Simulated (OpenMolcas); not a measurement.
Run report: V³⁺, multiconfigurational calculation

V³⁺, among 5 point charges of −1.5 e at 2.01 Å, trigonal bipyramid (D3h), axial distortion 0.96, whose field is part of the energies. Computed at this level: state-averaged SS-CASPT2, IPEA shift 0.25, imaginary shift 0.1 hartree, closed shells 3s 3p correlated, active space 2 electrons in the shell 3d, basis ANO-RCC-VTZP, DKH2 scalar Hamiltonian, spin-orbit coupling by RASSI with atomic mean-field integrals (OpenMolcas).

Input:
```
&GATEWAY
Coord
1

V 0.0 0.0 0.0
Basis=ANO-RCC-VTZP
Group=NoSym
NoMove
AngMom=0.0 0.0 0.0
AMFI
XField
5 Angstrom 0
2.010000 0.000000 0.000000 -1.500000
-1.005000 1.740711 0.000000 -1.500000
-1.005000 -1.740711 0.000000 -1.500000
0.000000 0.000000 1.929600 -1.500000
0.000000 0.000000 -1.929600 -1.500000
&SEWARD
&RASSCF
FileOrb=start.orb
Symmetry=1
Spin=3
nActEl=2 0 0
Inactive=9
Ras2=5
CIRoot=10 10 1
SDav=10
CIMx=300
Iter=120 100
PrWF=0.3
OrbListing=Nothing
MaxOrb=0
>>> COPY $Project.JobIph JOB001
&RASSCF
FileOrb=start.orb
Symmetry=1
Spin=1
nActEl=2 0 0
Inactive=9
Ras2=5
CIRoot=15 15 1
SDav=15
CIMx=300
Iter=120 100
PrWF=0.3
OrbListing=Nothing
MaxOrb=0
>>> COPY $Project.JobIph JOB002
&RASSI
NrOfJobIphs=2 10 15
1 2 3 4 5 6 7 8 9 10
1 2 3 4 5 6 7 8 9 10 11 12 13 14 15
IphNames
JOB001
JOB002
EJob
SpinOrbit
DIPRint=1.0
SOCoupling=1000.0
Subsets=2
Property=9
'ANGMOM' 1 'ANGMOM' 2 'ANGMOM' 3 'MLTPL  1' 1 'MLTPL  1' 2 'MLTPL  1' 3
'AMFI' 1 'AMFI' 2 'AMFI' 3
SOProperty=3
'ANGMOM' 1 'ANGMOM' 2 'ANGMOM' 3
>>> COPY JOB001 $Project.JobIph
&CASPT2
Multistate=10 1 2 3 4 5 6 7 8 9 10
NoMult
Frozen=5
IPEA=0.25
Imaginary=0.1
MaxIter=60
WThr=0.0 0.3 0.05
PrWF=0.5
NoMix
>>> COPY JOB002 $Project.JobIph
&CASPT2
Multistate=15 1 2 3 4 5 6 7 8 9 10 11 12 13 14 15
NoMult
Frozen=5
IPEA=0.25
Imaginary=0.1
MaxIter=60
WThr=0.0 0.3 0.05
PrWF=0.5
NoMix
```

The file start.orb holds starting orbitals from an earlier step. A driver script formed the levels outside the program, from RASSI's spin-orbit matrix and the CASPT2 energies (for multi-state variants, the effective Hamiltonian), averaged over the components of each term or state. The log and the time are those of the CASPT2 step.

Hardware: 1 thread of Arm Neoverse V2, 24 GiB of memory available, shared host.

Launched with:
```bash
OMP_NUM_THREADS=1 MOLCAS_MEM=1689 MOLCAS_PROJECT=a pymolcas a.inp > a.log  # once for each step of the input, in one work folder
```

Output (extracts):
```
--- CASPT2 ---
Orbital specifications:
      -----------------------

      Symmetry species                           1
                                                 a
      Frozen orbitals                            5
      Inactive orbitals                          4
      Active orbitals                            5
      Secondary orbitals                        45
      Deleted orbitals                           0
      Number of basis functions                 59
Type of calculation                        SS-CASPT2
      Fock operator                              state-specific
      IPEA shift                                 0.25
      Real shift                                 0.00
      Imaginary shift                            0.10
      The input orbitals will be transformed to quasi-canonical
Reference energy:        -952.4180643312
      E2 (Non-variational):      -0.2966902594
      Shift correction:          -0.0000970782
      E2 (Variational):          -0.2967873376
      Total energy:            -952.7148516687
      Residual norm:              0.0000008005
      Reference weight:           0.95626
      Contributions to the CASPT2 correlation energy
      Active & Virtual Only:         -0.0060144827
      One Inactive Excited:          -0.1065532985
      Two Inactive Excited:          -0.1841224782
Reference energy:        -952.4180316223
      E2 (Non-variational):      -0.2968390100
      Shift correction:          -0.0001038017
      E2 (Variational):          -0.2969428117
      Total energy:            -952.7149744340
      Residual norm:              0.0000000955
      Reference weight:           0.95607
      Contributions to the CASPT2 correlation energy
      Active & Virtual Only:         -0.0061853082
      One Inactive Excited:          -0.1065307355
      Two Inactive Excited:          -0.1841229663
::    CASPT2 Root  1     Total energy:   -952.71485167
::    CASPT2 Root  2     Total energy:   -952.71497443
::    CASPT2 Root  3     Total energy:   -952.71103602
::    CASPT2 Root  4     Total energy:   -952.70686877
::    CASPT2 Root  5     Total energy:   -952.70686892
::    CASPT2 Root  6     Total energy:   -952.68897104
::    CASPT2 Root  7     Total energy:   -952.68946906
::    CASPT2 Root  8     Total energy:   -952.65574810
::    CASPT2 Root  9     Total energy:   -952.63280479
::    CASPT2 Root 10     Total energy:   -952.63280452
--- CASPT2 ---
Orbital specifications:
      -----------------------

      Symmetry species                           1
                                                 a
      Frozen orbitals                            5
      Inactive orbitals                          4
      Active orbitals                            5
      Secondary orbitals                        45
      Deleted orbitals                           0
      Number of basis functions                 59
Type of calculation                        SS-CASPT2
      Fock operator                              state-specific
      IPEA shift                                 0.25
      Real shift                                 0.00
      Imaginary shift                            0.10
      The input orbitals will be transformed to quasi-canonical
Reference energy:        -952.3547016057
      E2 (Non-variational):      -0.3099823224
      Shift correction:          -0.0001418459
      E2 (Variational):          -0.3101241683
      Total energy:            -952.6648257741
      Residual norm:              0.0000000443
      Reference weight:           0.95199
      Contributions to the CASPT2 correlation energy
      Active & Virtual Only:         -0.0144444156
      One Inactive Excited:          -0.1046135590
      Two Inactive Excited:          -0.1909243478
Reference energy:        -952.3547016057
      E2 (Non-variational):      -0.3099823692
      Shift correction:          -0.0001419476
      E2 (Variational):          -0.3101243169
      Total energy:            -952.6648259225
      Residual norm:              0.0000000441
      Reference weight:           0.95199
      Contributions to the CASPT2 correlation energy
      Active & Virtual Only:         -0.0144444779
      One Inactive Excited:          -0.1046135237
      Two Inactive Excited:          -0.1909243676
::    CASPT2 Root  1     Total energy:   -952.66482577
::    CASPT2 Root  2     Total energy:   -952.66482592
::    CASPT2 Root  3     Total energy:   -952.66170785
::    CASPT2 Root  4     Total energy:   -952.65425772
::    CASPT2 Root  5     Total energy:   -952.65444381
::    CASPT2 Root  6     Total energy:   -952.63396257
::    CASPT2 Root  7     Total energy:   -952.63393038
::    CASPT2 Root  8     Total energy:   -952.63214378
::    CASPT2 Root  9     Total energy:   -952.63202404
::    CASPT2 Root 10     Total energy:   -952.61686745
::    CASPT2 Root 11     Total energy:   -952.61705705
::    CASPT2 Root 12     Total energy:   -952.60235543
::    CASPT2 Root 13     Total energy:   -952.60235558
::    CASPT2 Root 14     Total energy:   -952.59719496
::    CASPT2 Root 15     Total energy:   -952.50625190
```

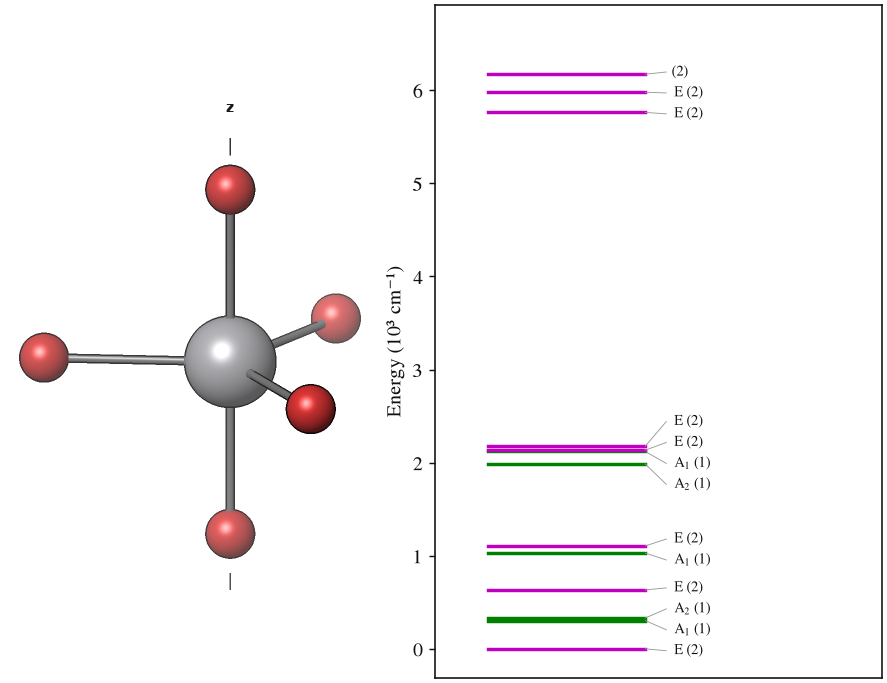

Figure 1. V³⁺ (3d²) among 5 point charges of −1.5 e at 2.01 Å, arranged as: trigonal bipyramid (D3h), axial distortion 0.96, with its levels. Labels give the representation in O, Td, D4 or D3 as the site allows (double group for half-integer spin) where it could be assigned and, in brackets, the degeneracy; spin-free states, where drawn, share the zero of the spin-orbit levels. The ground level is E, doubly degenerate, 100 % from states of spin multiplicity 3. Its principal g values are 0.00, 0.00 and 1.98, easy-axis. The next level lies at 304 cm⁻¹ (A₁).

Key numbers:

- outcome: converged
- energy of the lowest spin-free term: −952.71497 hartree
- energy of the lowest spin-orbit level: −952.71639 hartree
- CASPT2 correlation energy: −0.2969 hartree
- largest spread among components of a term: 109.3 cm⁻¹
- lowest reference weight: 0.943
- wall time: 5.3 s

Remarks:

The components of ³E, which symmetry makes degenerate, are split by 109 cm⁻¹ in CASPT2. This is an artefact; the levels of such states rest on averages and are uncertain by about as much. Caveats: point charges lack covalency, field too small at true ligand charges.
